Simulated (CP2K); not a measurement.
System: TiRh, space group P4/mmm (No. 123).

Structure:
```
CELL_PARAMETERS angstrom
2.98800 0.00000 0.00000
0.00000 2.98800 0.00000
0.00000 0.00000 3.35000
ATOMIC_POSITIONS crystal
Rh 0.00000 0.00000 0.00000
Ti 0.50000 0.50000 0.50000
```

How it was computed, with CP2K 2026.2: DFT in Gaussian orbitals with a plane-wave density, no spin polarisation; energies at scaled volumes of the given cell, shape and fractions fixed, counted from the fit's minimum, third-order Birch-Murnaghan fit. Level: PBEsol.

| setting | value |
| --- | --- |
| k mesh | 9×9×8 |
| occupations | Fermi–Dirac |
| smearing width | 0.05 eV |
| potentials | GTH PBE with UZH TZVP basis |
| density cutoff | 6123 eV |
| program settings | ngrids 5, basis sets Rh TZVP-MOLOPT-PBE-GTH-q17, basis sets Ti TZVP-MOLOPT-PBE-GTH-q12, cutoff ry 450 Ry, rel cutoff ry 60 Ry |

Describe the result: the energy and pressure against volume. The volume takes the values 14.06, 14.36, 14.66, 14.95, 15.25, 15.55, 15.85 Å³/atom.

A third-order Birch–Murnaghan fit gives V0 = 14.52 Å³/atom, B0 = 212 GPa and B′ = 4.5. The energy is 10.46 meV/atom at volume 14.06 Å³/atom and 68.45 meV/atom at 15.85 Å³/atom; the lowest computed point is at volume 14.66 Å³/atom (0.78 meV/atom). The pressure falls from 7.41 GPa at volume 14.06 Å³/atom to −15.24 GPa at 15.85 Å³/atom, and changes sign near 14.53 Å³/atom.

```json
{"volume (Å³/atom)": "14.06", "energy (meV/atom)": "10.46", "pressure (GPa)": "7.41"}
{"volume (Å³/atom)": "14.36", "energy (meV/atom)": "1.29", "pressure (GPa)": "2.51"}
{"volume (Å³/atom)": "14.66", "energy (meV/atom)": "0.78", "pressure (GPa)": "-1.88"}
{"volume (Å³/atom)": "14.95", "energy (meV/atom)": "8.03", "pressure (GPa)": "-5.81"}
{"volume (Å³/atom)": "15.25", "energy (meV/atom)": "22.20", "pressure (GPa)": "-9.31"}
{"volume (Å³/atom)": "15.55", "energy (meV/atom)": "42.56", "pressure (GPa)": "-12.45"}
{"volume (Å³/atom)": "15.85", "energy (meV/atom)": "68.45", "pressure (GPa)": "-15.24"}
```

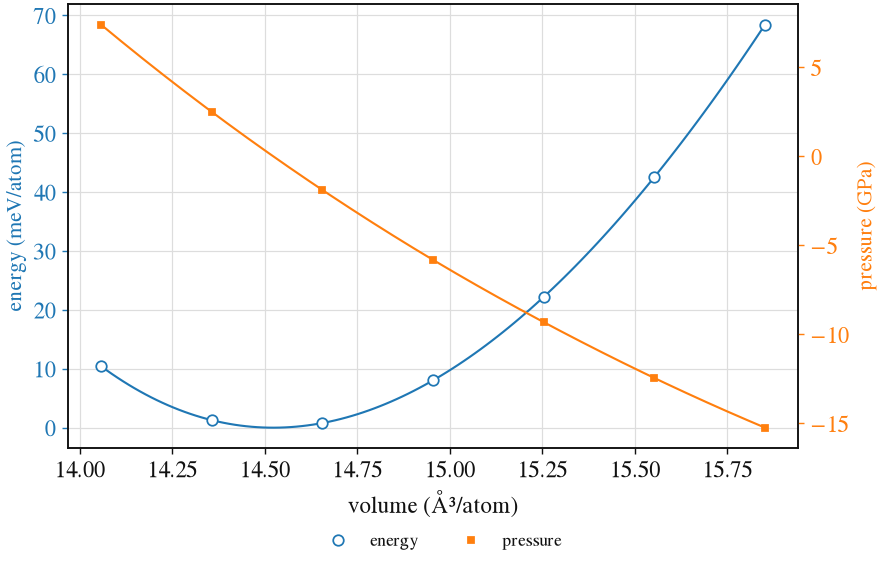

Caveats: shape and atomic fractions are frozen while scaling, which makes layered, chain and framework solids too stiff.

Timing: the PBEsol equation of state behind this (2 atoms in its input) took 13 min of wall time on one thread of Intel Xeon Platinum 8488C (Sapphire Rapids). The host was shared with other jobs, which can slow a run.
